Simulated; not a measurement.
# Be6BP2: from a guess to a relaxed structure

Aim: relax a trial structure of Be6BP2 and see where it ends.

Computed with an electronic-structure code (DFT PBE, scalar-relativistic, plane waves, PAW, unless a step's input says otherwise).

### 1 The starting structure

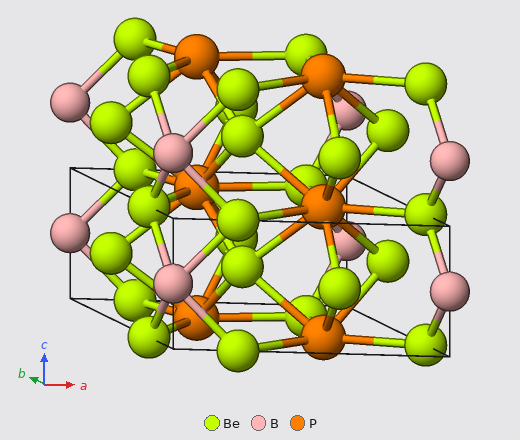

The starting structure, seen slightly off an axis (beryllium green, boron pink, phosphorus orange). 1×1×2 cells are drawn. Atoms on the faces are drawn again on the opposite ones.

Coordinates:

```cif
data_structure
_symmetry_space_group_name_H-M 'P-62m'
_symmetry_Int_Tables_number 189
_cell_length_a 6.0965
_cell_length_b 6.0965
_cell_length_c 2.9015
_cell_angle_alpha 90.000
_cell_angle_beta 90.000
_cell_angle_gamma 120.000
_cell_volume 93.39
loop_
_atom_site_label
_atom_site_type_symbol
_atom_site_symmetry_multiplicity
_atom_site_Wyckoff_symbol
_atom_site_fract_x
_atom_site_fract_y
_atom_site_fract_z
_atom_site_occupancy
Be1 Be 3 f 0.23431 0.00000 0.00000 1
Be2 Be 3 g 0.60163 0.00000 0.50000 1
B1 B 1 b 0.00000 0.00000 0.50000 1
P1 P 2 c 0.33333 0.66667 0.00000 1
```

The cell is invented: species swapped into a database cell of Ho6CoTe2 (P-62m, No. 189), with Be on the Ho sites, B on the Co sites and P on the Te sites. Its size is a rough estimate.

### 2 Probe: one point on a coarse mesh

input.yaml

```yaml
crystal:
  lattice:
    - [6.09650062, 0.0, 0.0]
    - [-3.04825031, 5.27972442, 0.0]
    - [0.0, 0.0, 2.90154963]
  atoms:
    - { symbol: Be, position: [0.2343109, 0.0, 0.0] }
    - { symbol: Be, position: [0.0, 0.2343109, 0.0] }
    - { symbol: Be, position: [0.7656891, 0.7656891, 0.0] }
    - { symbol: Be, position: [0.60162848, 0.0, 0.5] }
    - { symbol: Be, position: [0.0, 0.60162848, 0.5] }
    - { symbol: Be, position: [0.39837152, 0.39837152, 0.5] }
    - { symbol: B, position: [0.0, 0.0, 0.5] }
    - { symbol: P, position: [0.33333333, 0.66666667, 0.0] }
    - { symbol: P, position: [0.66666667, 0.33333333, 0.0] }
basis:
  ecutwfc: 420
kpoints:
  mp_grid: { grid: [3, 3, 6] }
hamiltonian:
  xc: pbe
scf:
  occupations: { method: gaussian, width: 0.1 }
  lower_state_search: "off"
output:
  forces: true
  stress: true
  eigenvalues: true
```

Command:

```
> dft run input.yaml --threads 1 --pin off --max-ram 2560MiB --backend cpu --events-out ev --progress --plain --runs-dir out
```

What it wrote, shortened:

```text
[...]
SCF converged after 6 iterations
Free energy (F): -2221.034420 eV
[...]
E sigma→0 (E₀):  -2221.022672 eV
Entropy (-TS):   -0.023497 eV (-2.611 meV/atom)
Fermi energy:    8.662005 eV
[...]
--- Forces (eV/Å), atoms counted from 1 ---
  atom   1  Be    -0.69287681     0.00000000     0.00000000
  atom   2  Be     0.34643840    -0.60004892     0.00000000
  atom   3  Be     0.34643840     0.60004892     0.00000000
  atom   4  Be     0.94437125     0.00000000     0.00000000
  atom   5  Be    -0.47218563     0.81784949     0.00000000
  atom   6  Be    -0.47218563    -0.81784949     0.00000000
  atom   7  B      0.00000000     0.00000000     0.00000000
  atom   8  P      0.00000000     0.00000000     0.00000000
[...]
--- Stress (GPa, compression-positive) ---
      -17.963143      -0.000000       0.000000
        0.000000     -17.963143       0.000000
        0.000000       0.000000      11.297771
  P = ⅓ Tr σ = -8.2095 GPa (-82.095 kbar)
--- Band table (eV; the first three rows and the last of 12) ---
  k-point 0: bands = ["-5.5970", "-3.7595", "-1.1922", "0.7169", "0.7169", "1.3057", "1.3057", "6.7883", "6.7883", "8.0796", "9.5611", "10.0777", "10.0777", "10.4773", "10.8102", "12.6152", "13.0024", "13.0024", "13.7342", "14.0520", "14.0735", "14.0735"]
[...]
```

Wall time 1.3 s (1 thread of Intel Xeon Platinum 8488C (Sapphire Rapids), shared host); peak memory 0.37 GiB.

From the probe: pressure -8.2 GPa, largest force 0.94 eV/Å, gap on this mesh none (metal). A cheap, loose relaxation comes first.

(Continued in part 2 of 3.)
